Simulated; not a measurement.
# SiH− (triplet): wave-function methods side by side at distance Si1–H2 = 2.895 Å, aug-cc-pVDZ

How much of the correlation energy of SiH− (triplet) does each wave-function method recover here?

Computed with an electronic-structure code, Gaussian basis. Level: aug-cc-pVDZ, core rule «outside noble gas», up to 5 orbitals frozen.

Plan: UHF; CCSD(T) on ROHF; CCSD(T) on UHF; BCCD(T) on ROHF; CISD as a restricted active space (open shells left free, so some higher excitations enter); CCSDT(Q) on ROHF; CCSDT(Q) on UHF; CASSCF and MRCISD+Q, 4 electrons in 4 orbitals; CASSCF and NEVPT2, 4 electrons in 4 orbitals; CASSCF and MRCISD+Q, 6 electrons in 5 orbitals; CASSCF and NEVPT2, 6 electrons in 5 orbitals; Full CI.

13 further runs of the same task are left out: 1 for a known fault of the program, 8 that didn't finish, 4 set aside as unsound or not needed. Runs told in other sessions of the task aren't counted.

## (1) The geometry

The geometry derives from a PBE0/def2-TZVPD stationary point (not a proven minimum). One bond is set to the value named and the two fragments are kept rigid.

2 atoms, charge -1, spin multiplicity 3.

Atoms are counted from 1 here; the program's logs count them from 0.

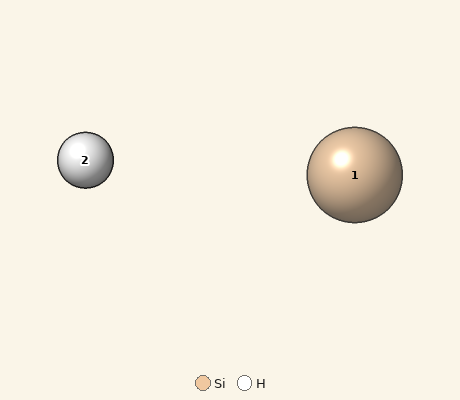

The structure; silicon light orange, hydrogen white; atoms are numbered from 1 in the order of the file.

In the tables R marks a restricted open-shell determinant and U an unrestricted one; 'pair' is the active space of 4 electrons in 4 orbitals; 'valence' is the active space of 6 electrons in 5 orbitals; energies count from the table's Hartree-Fock row.

## (2) UHF

in.yaml

```yaml
crystal:
  periodic: [false, false, false]
  atoms:
    - {symbol: Si, position_ang: [0.000000, 0.000000, 0.000000]}
    - {symbol: H, position_ang: [0.000000, 0.000000, 2.895000]}
basis:
  gaussian: {orbitals: aug-cc-pVDZ}
total_charge: -1
magnetization: {spin_polarized: true, initial_magnetization: 2}
hamiltonian: {xc: hf}
output: {orbitals: {seedname: orbitals}}
```

On the command line:

```console
dft run in.yaml --threads 1 --pin off --events-out ev --progress --plain --max-ram 2393MiB
```

What it wrote:

```text
Functional definition: HF
  name "HF"
  cite "Fock, Z. Phys. 61, 126 (1930) doi:10.1007/BF01340294"
  parent pbe
  exchange = exact_x
  correlation = 0
363 factors; integrals over basis functions are off by at most 7.9e-4 eV
mean field evaluation 1: about -7872.9572 eV, gradient 8.4e0 eV
mean field evaluation 2: about -7872.9572 eV, gradient 8.4e0 eV
mean field evaluation 4: about -7874.3447 eV, gradient 1.2e0 eV
mean field evaluation 8: about -7874.4086 eV, gradient 3.3e-1 eV
mean field evaluation 16: about -7874.7724 eV, gradient 2.5e-5 eV
mean field evaluation 32: about -7874.4115 eV, gradient 2.2e-1 eV
mean field evaluation 64: about -7874.3472 eV, gradient 9.0e-1 eV
mean field evaluation 96: about -7874.3864 eV, gradient 1.4e-1 eV
mean field evaluation 128: about -7873.9072 eV, gradient 1.5e0 eV
mean field -7874.77240744 eV, -289.3925482608 hartree, gradient 2.5e-5 eV, S^2 2.709259; 11 other end points of the search recorded, 0 dependent functions left out
reference -7874.77240744 eV, -289.3925482608 hartree; 9, 7 occupied and 27, 29 virtual orbitals, 363 factors
Total energy: -7874.77240744 eV, -289.3925482608 hartree
```

It took 0.69 s on 1 thread of Arm Neoverse V1, shared host.

From the report: ⟨S²⟩ of the determinant 2.709 (pure triplet: 2.00). The determinant of HF (⟨S²⟩ 2.71) is far from a pure spin state, so its energy mixes those of several spin states; that is harmless only where they are near-degenerate.

## (3) CCSD(T) on ROHF

in.yaml, as its differences from that of step 2:

```diff
@@ -8,4 +8,3 @@
 total_charge: -1
-magnetization: {spin_polarized: true, initial_magnetization: 2}
-hamiltonian: {xc: hf}
-output: {orbitals: {seedname: orbitals}}
+magnetization: {spin_polarized: false, initial_magnetization: 2}
+correlation: {method: ccsd_t, electrons: outside_noble_gas}
```

The command is unchanged.

What it wrote, shortened:

```text
Functional definition: HF
  name "HF"
  cite "Fock, Z. Phys. 61, 126 (1930) doi:10.1007/BF01340294"
  parent pbe
[...]
363 factors; integrals over basis functions are off by at most 7.9e-4 eV
[...]
mean field -7874.29642091 eV, -289.3750560787 hartree, gradient 1.9e-6 eV, S^2 2.000000; 16 other end points of the search recorded, 0 dependent functions left out
[...]
determinant -7874.29642091 eV, -289.3750560787 hartree, with singles and doubles -7877.49300186 eV, -289.4925282617 hartree
determinant -7873.21263943 eV, -289.3352278439 hartree, with singles and doubles -7876.33718047 eV, -289.4500526092 hartree
determinant -7872.80738319 eV, -289.3203349518 hartree, with singles and doubles -7875.49681420 eV, -289.4191697183 hartree
determinant -7872.50797385 eV, -289.3093318616 hartree, with singles and doubles -7875.19694878 eV, -289.4081498674 hartree
[...]
determinant -7873.75477373 eV, -289.3551509120 hartree, with singles and doubles -7877.47889735 eV, -289.4920099305 hartree
determinant -7873.75477373 eV, -289.3551509120 hartree, with singles and doubles -7877.48182272 eV, -289.4921174358 hartree
determinant -7874.29642091 eV, -289.3750560787 hartree, with singles and doubles -7877.49659097 eV, -289.4926601590 hartree
unrestricted determinant -7874.77240744 eV, -289.3925482608 hartree, S^2 2.7093
5 core orbitals not correlated: weight in the atoms' cores, before any rotation towards them, 1.000 or more for the frozen orbitals, at most 0.000 for the correlated occupied ones
reference -7874.29642091 eV, -289.3750560787 hartree; 4, 2 occupied and 27, 29 virtual orbitals, 363 factors
second order -2.24509241 eV of doubles, -0.06259587 eV of singles
cycle   1  -3.20016795 eV  change    2.1e-6 eV  update   3.7e-6
cycle   2  -3.20016407 eV  change    3.9e-6 eV  update   2.6e-6
perturbative correction -0.14347642 eV, -0.0052726610 hartree
Total energy: -7877.64006140 eV, -289.4979326002 hartree
```

Run time: 3 s. Hardware: 1 thread of Arm Neoverse V1, shared host.

From the report: correlation -3.3436 eV; T1 0.072; largest double amplitude 0.08.

## (4) CCSD(T) on UHF

in.yaml, as its differences from that of step 3:

```diff
@@ -8,3 +8,3 @@
 total_charge: -1
-magnetization: {spin_polarized: false, initial_magnetization: 2}
+magnetization: {spin_polarized: true, initial_magnetization: 2}
 correlation: {method: ccsd_t, electrons: outside_noble_gas}
```

Same command.

What it wrote, shortened:

```text
Functional definition: HF
  name "HF"
  cite "Fock, Z. Phys. 61, 126 (1930) doi:10.1007/BF01340294"
  parent pbe
[...]
363 factors; integrals over basis functions are off by at most 7.9e-4 eV
[...]
mean field -7874.77240744 eV, -289.3925482608 hartree, gradient 1.5e-6 eV, S^2 2.709260; 18 other end points of the search recorded, 0 dependent functions left out
determinant -7874.77240744 eV, -289.3925482608 hartree, with singles and doubles -7877.46790099 eV, -289.4916058219 hartree
determinant -7874.42374089 eV, -289.3797350017 hartree, with singles and doubles -7877.35442836 eV, -289.4874357798 hartree
determinant -7873.63951379 eV, -289.3509151874 hartree, with singles and doubles -7875.88576285 eV, -289.4334633175 hartree
determinant -7873.40261658 eV, -289.3422093754 hartree, with singles and doubles -7876.34758177 eV, -289.4504348498 hartree
[...]
determinant -7874.77240744 eV, -289.3925482608 hartree, with singles and doubles -7877.49988215 eV, -289.4927811077 hartree
determinant -7874.42374089 eV, -289.3797350017 hartree, with singles and doubles -7877.42678663 eV, -289.4900948970 hartree
determinant -7874.38534666 eV, -289.3783240396 hartree, with singles and doubles -7877.46414393 eV, -289.4914677525 hartree
determinant -7874.38534666 eV, -289.3783240396 hartree, with singles and doubles -7877.48068751 eV, -289.4920757178 hartree
5 core orbitals not correlated: weight in the atoms' cores, before any rotation towards them, 1.000 or more for the frozen orbitals, at most 0.000 for the correlated occupied ones
reference -7874.77240744 eV, -289.3925482608 hartree; 4, 2 occupied and 27, 29 virtual orbitals, 363 factors
second order -1.90856360 eV of doubles, -0.00000000 eV of singles
cycle   1  -2.72747454 eV  change    1.7e-7 eV  update   4.2e-6
perturbative correction -0.12295798 eV, -0.0045186225 hartree
Total energy: -7877.62283996 eV, -289.4972997240 hartree
```

Wall time 3.2 s (1 thread of Arm Neoverse V1, shared host).

From the report: ⟨S²⟩ of the determinant 2.709 (pure triplet: 2.00); correlation -2.8504 eV; T1 0.092; largest double amplitude 0.11. The determinant of CCSD(T) (⟨S²⟩ 2.71) is far from a pure spin state, so its energy mixes those of several spin states; high orders of coupled cluster remove much of that, low ones don't.

## (5) BCCD(T) on ROHF

in.yaml, as its differences from that of step 4:

```diff
@@ -8,3 +8,3 @@
 total_charge: -1
-magnetization: {spin_polarized: true, initial_magnetization: 2}
-correlation: {method: ccsd_t, electrons: outside_noble_gas}
+magnetization: {spin_polarized: false, initial_magnetization: 2}
+correlation: {method: bccd_t, electrons: outside_noble_gas}
```

Same command.

What it wrote, shortened:

```text
Functional definition: HF
  name "HF"
  cite "Fock, Z. Phys. 61, 126 (1930) doi:10.1007/BF01340294"
  parent pbe
[...]
363 factors; integrals over basis functions are off by at most 7.9e-4 eV
[...]
mean field -7874.29642091 eV, -289.3750560787 hartree, gradient 1.9e-6 eV, S^2 2.000000; 16 other end points of the search recorded, 0 dependent functions left out
[...]
determinant -7874.29642091 eV, -289.3750560787 hartree, with singles and doubles -7877.49300186 eV, -289.4925282617 hartree
determinant -7873.21263943 eV, -289.3352278439 hartree, with singles and doubles -7876.33718047 eV, -289.4500526092 hartree
determinant -7872.80738319 eV, -289.3203349518 hartree, with singles and doubles -7875.49681420 eV, -289.4191697183 hartree
determinant -7872.50797385 eV, -289.3093318616 hartree, with singles and doubles -7875.19694878 eV, -289.4081498674 hartree
[...]
determinant -7873.75477373 eV, -289.3551509120 hartree, with singles and doubles -7877.47889735 eV, -289.4920099305 hartree
determinant -7873.75477373 eV, -289.3551509120 hartree, with singles and doubles -7877.48182272 eV, -289.4921174358 hartree
determinant -7874.29642091 eV, -289.3750560787 hartree, with singles and doubles -7877.49659097 eV, -289.4926601590 hartree
unrestricted determinant -7874.77240744 eV, -289.3925482608 hartree, S^2 2.7093
5 core orbitals not correlated: weight in the atoms' cores, before any rotation towards them, 1.000 or more for the frozen orbitals, at most 0.000 for the correlated occupied ones
reference -7874.29642091 eV, -289.3750560787 hartree; 4, 2 occupied and 27, 29 virtual orbitals, 363 factors
second order -2.24509241 eV of doubles, -0.06259587 eV of singles
cycle   1  -3.21696512 eV  change   -1.7e-2 eV  update   3.6e-2
[...]
cycle  17  -3.20856919 eV  change    7.3e-7 eV  update   2.4e-6
perturbative correction -0.13407659 eV, -0.0049272239 hartree
Total energy: -7877.63906669 eV, -289.4978960454 hartree
```

Wall time 3.3 s (1 thread of Arm Neoverse V1, shared host).

From the report: correlation -3.3426 eV; largest double amplitude 0.08.

## (6) CISD as a restricted active space (open shells left free, so some higher excitations enter)

in.yaml, as its differences from that of step 5:

```diff
@@ -9,2 +9,2 @@
 magnetization: {spin_polarized: false, initial_magnetization: 2}
-correlation: {method: bccd_t, electrons: outside_noble_gas}
+correlation: {active_space: {ras: {orbitals: [2, 2, 27], electrons: 6, max_holes: 2, max_particles: 2}, fixed_orbitals: true}}
```

The command is unchanged.

What it wrote, shortened:

```text
Functional definition: HF
  name "HF"
  cite "Fock, Z. Phys. 61, 126 (1930) doi:10.1007/BF01340294"
  parent pbe
[...]
363 factors; integrals over basis functions are off by at most 7.9e-4 eV
[...]
mean field -7874.29642091 eV, -289.3750560787 hartree, gradient 1.9e-6 eV, S^2 2.000000; 14 other end points of the search recorded, 0 dependent functions left out
reference -7874.29642091 eV, -289.3750560787 hartree; 9, 7 occupied and 27, 29 virtual orbitals, 363 factors
state -7877.32551836 eV, -289.4863733566 hartree
Total energy: -7877.32551836 eV, -289.4863733566 hartree
```

Run time: 1.4 s. Hardware: 1 thread of Arm Neoverse V1, shared host.

From the report: 7,600 determinants.

## (7) CCSDT(Q) on ROHF

in.yaml, as its differences from that of step 6:

```diff
@@ -9,2 +9,2 @@
 magnetization: {spin_polarized: false, initial_magnetization: 2}
-correlation: {active_space: {ras: {orbitals: [2, 2, 27], electrons: 6, max_holes: 2, max_particles: 2}, fixed_orbitals: true}}
+correlation: {method: ccsdt_q, electrons: outside_noble_gas}
```

Same command.

What it wrote, shortened:

```text
Functional definition: HF
  name "HF"
  cite "Fock, Z. Phys. 61, 126 (1930) doi:10.1007/BF01340294"
  parent pbe
[...]
614 factors; integrals over basis functions are off by at most 1.9e-7 eV
[...]
mean field -7874.29642259 eV, -289.3750561405 hartree, gradient 1.9e-6 eV, S^2 2.000000; 16 other end points of the search recorded, 0 dependent functions left out
[...]
determinant -7874.29642259 eV, -289.3750561405 hartree, with singles and doubles -7877.49300470 eV, -289.4925283663 hartree
determinant -7873.21264161 eV, -289.3352279241 hartree, with singles and doubles -7876.33718471 eV, -289.4500527650 hartree
determinant -7872.80738712 eV, -289.3203350961 hartree, with singles and doubles -7875.49681686 eV, -289.4191698160 hartree
determinant -7872.50797711 eV, -289.3093319812 hartree, with singles and doubles -7875.19695262 eV, -289.4081500086 hartree
[...]
determinant -7873.75477612 eV, -289.3551509998 hartree, with singles and doubles -7877.47890125 eV, -289.4920100741 hartree
determinant -7873.75477612 eV, -289.3551509998 hartree, with singles and doubles -7877.48182564 eV, -289.4921175434 hartree
determinant -7874.29642259 eV, -289.3750561405 hartree, with singles and doubles -7877.49659427 eV, -289.4926602806 hartree
unrestricted determinant -7874.77240842 eV, -289.3925482970 hartree, S^2 2.7093
5 core orbitals not correlated: weight in the atoms' cores, before any rotation towards them, 1.000 or more for the frozen orbitals, at most 0.000 for the correlated occupied ones
reference -7874.29642259 eV, -289.3750561405 hartree; 4, 2 occupied and 27, 29 virtual orbitals, 614 factors
second order -2.24509813 eV of doubles, -0.06259586 eV of singles
cycle   1  -2.84836397 eV  change   -5.4e-1 eV  update   1.0e-1
[...]
cycle  30  -3.39419448 eV  change   -2.0e-7 eV  update   1.4e-7
perturbative correction -0.01001289 eV, -0.0003679671 hartree
Total energy: -7877.70062997 eV, -289.5001584540 hartree
```

Run time: 8.5 s. Hardware: 1 thread of Arm Neoverse V1, shared host.

From the report: correlation -3.4042 eV; T1 0.077; largest double amplitude 0.09.

## (8) CCSDT(Q) on UHF

in.yaml, as its differences from that of step 7:

```diff
@@ -8,3 +8,3 @@
 total_charge: -1
-magnetization: {spin_polarized: false, initial_magnetization: 2}
+magnetization: {spin_polarized: true, initial_magnetization: 2}
 correlation: {method: ccsdt_q, electrons: outside_noble_gas}
```

The command is unchanged.

What it wrote, shortened:

```text
Functional definition: HF
  name "HF"
  cite "Fock, Z. Phys. 61, 126 (1930) doi:10.1007/BF01340294"
  parent pbe
[...]
614 factors; integrals over basis functions are off by at most 1.9e-7 eV
[...]
mean field -7874.77240842 eV, -289.3925482970 hartree, gradient 1.7e-6 eV, S^2 2.709260; 20 other end points of the search recorded, 0 dependent functions left out
determinant -7874.77240842 eV, -289.3925482970 hartree, with singles and doubles -7877.46790160 eV, -289.4916058441 hartree
determinant -7874.42374442 eV, -289.3797351312 hartree, with singles and doubles -7877.35443006 eV, -289.4874358421 hartree
determinant -7873.63951817 eV, -289.3509153483 hartree, with singles and doubles -7875.88576928 eV, -289.4334635539 hartree
determinant -7873.40261990 eV, -289.3422094974 hartree, with singles and doubles -7876.34758603 eV, -289.4504350064 hartree
[...]
determinant -7874.42374442 eV, -289.3797351312 hartree, with singles and doubles -7877.42678965 eV, -289.4900950081 hartree
determinant -7874.38534897 eV, -289.3783241246 hartree, with singles and doubles -7877.46414686 eV, -289.4914678603 hartree
determinant -7874.38534897 eV, -289.3783241246 hartree, with singles and doubles -7877.48069113 eV, -289.4920758507 hartree
5 core orbitals not correlated: weight in the atoms' cores, before any rotation towards them, 1.000 or more for the frozen orbitals, at most 0.000 for the correlated occupied ones
reference -7874.77240842 eV, -289.3925482970 hartree; 4, 2 occupied and 27, 29 virtual orbitals, 614 factors
second order -1.90856619 eV of doubles, -0.00000000 eV of singles
cycle   1  -2.33282219 eV  change   -4.2e-1 eV  update   7.6e-2
[...]
cycle  30  -2.91936374 eV  change   -1.5e-7 eV  update   4.3e-7
perturbative correction -0.01036200 eV, -0.0003807964 hartree
Total energy: -7877.70213416 eV, -289.5002137320 hartree
```

Run time: 8.5 s. Hardware: 1 thread of Arm Neoverse V1, shared host.

From the report: ⟨S²⟩ of the determinant 2.709 (pure triplet: 2.00); correlation -2.9297 eV; T1 0.115; largest double amplitude 0.15. The determinant of CCSDT(Q) (⟨S²⟩ 2.71) is far from a pure spin state, so its energy mixes those of several spin states; high orders of coupled cluster remove much of that, low ones don't.

## (9) CASSCF and MRCISD+Q, 4 electrons in 4 orbitals

in.yaml

```yaml
crystal:
  periodic: [false, false, false]
  atoms:
    - {symbol: Si, position_ang: [0.000000, 0.000000, 0.000000]}
    - {symbol: H, position_ang: [0.000000, 0.000000, 2.895000]}
basis:
  gaussian: {orbitals: aug-cc-pVDZ}
total_charge: -1
magnetization: {spin_polarized: false, initial_magnetization: 2}
correlation: {method: fic_mrcisd_q, electrons: outside_noble_gas, active_space: {window: {electrons: 4, orbitals: 4}}}
```

The command is unchanged.

What it wrote, shortened:

```text
Functional definition: HF
  name "HF"
  cite "Fock, Z. Phys. 61, 126 (1930) doi:10.1007/BF01340294"
  parent pbe
[...]
363 factors; integrals over basis functions are off by at most 7.9e-4 eV
[...]
mean field -7874.29642091 eV, -289.3750560787 hartree, gradient 1.9e-6 eV, S^2 2.000000; 14 other end points of the search recorded, 0 dependent functions left out
reference -7874.29642091 eV, -289.3750560787 hartree; 9, 7 occupied and 27, 29 virtual orbitals, 363 factors
state -7875.16084569 eV, -289.4068231032 hartree
contracted CI cycle   1: correlation 0.00000000 eV, 0.0000000000 hartree, residual 8.72e0 eV
contracted CI cycle   2: correlation -2.28344436 eV, -0.0839150325 hartree, residual 1.47e0 eV
contracted CI cycle   3: correlation -2.35423371 eV, -0.0865164932 hartree, residual 4.77e-1 eV
contracted CI cycle   4: correlation -2.36186967 eV, -0.0867971093 hartree, residual 1.88e-1 eV
contracted CI cycle   5: correlation -2.36292390 eV, -0.0868358518 hartree, residual 6.75e-2 eV
contracted CI cycle   6: correlation -2.36306869 eV, -0.0868411727 hartree, residual 2.33e-2 eV
contracted CI cycle   7: correlation -2.36308585 eV, -0.0868418032 hartree, residual 9.18e-3 eV
contracted CI cycle   8: correlation -2.36308852 eV, -0.0868419012 hartree, residual 3.32e-3 eV
contracted CI cycle   9: correlation -2.36308887 eV, -0.0868419141 hartree, residual 1.20e-3 eV
state -7875.16084569 eV, -289.4068231032 hartree; corrected -7877.73277041 eV, -289.5013395936 hartree
Total energy: -7877.73277041 eV, -289.5013395936 hartree
```

It took 1.4 s on 1 thread of Arm Neoverse V1, shared host.

From the report: 10 determinants; active occupations 1.80, 1.00, 1.00, 0.20.

## (10) CASSCF and NEVPT2, 4 electrons in 4 orbitals

in.yaml, as its differences from that of step 9:

```diff
@@ -9,2 +9,2 @@
 magnetization: {spin_polarized: false, initial_magnetization: 2}
-correlation: {method: fic_mrcisd_q, electrons: outside_noble_gas, active_space: {window: {electrons: 4, orbitals: 4}}}
+correlation: {method: sc_nevpt2, electrons: outside_noble_gas, active_space: {window: {electrons: 4, orbitals: 4}}}
```

Same command.

What it wrote, shortened:

```text
Functional definition: HF
  name "HF"
  cite "Fock, Z. Phys. 61, 126 (1930) doi:10.1007/BF01340294"
  parent pbe
[...]
363 factors; integrals over basis functions are off by at most 7.9e-4 eV
[...]
mean field -7874.29642091 eV, -289.3750560787 hartree, gradient 1.9e-6 eV, S^2 2.000000; 14 other end points of the search recorded, 0 dependent functions left out
reference -7874.29642091 eV, -289.3750560787 hartree; 9, 7 occupied and 27, 29 virtual orbitals, 363 factors
state -7875.16084569 eV, -289.4068231032 hartree
state -7875.16084569 eV, -289.4068231032 hartree; corrected -7877.01414114 eV, -289.4749304548 hartree
Total energy: -7877.01414114 eV, -289.4749304548 hartree
```

It took 1.1 s on 1 thread of Arm Neoverse V1, shared host.

From the report: 10 determinants; active occupations 1.80, 1.00, 1.00, 0.20.

(Part 1 of 2 ends here.)
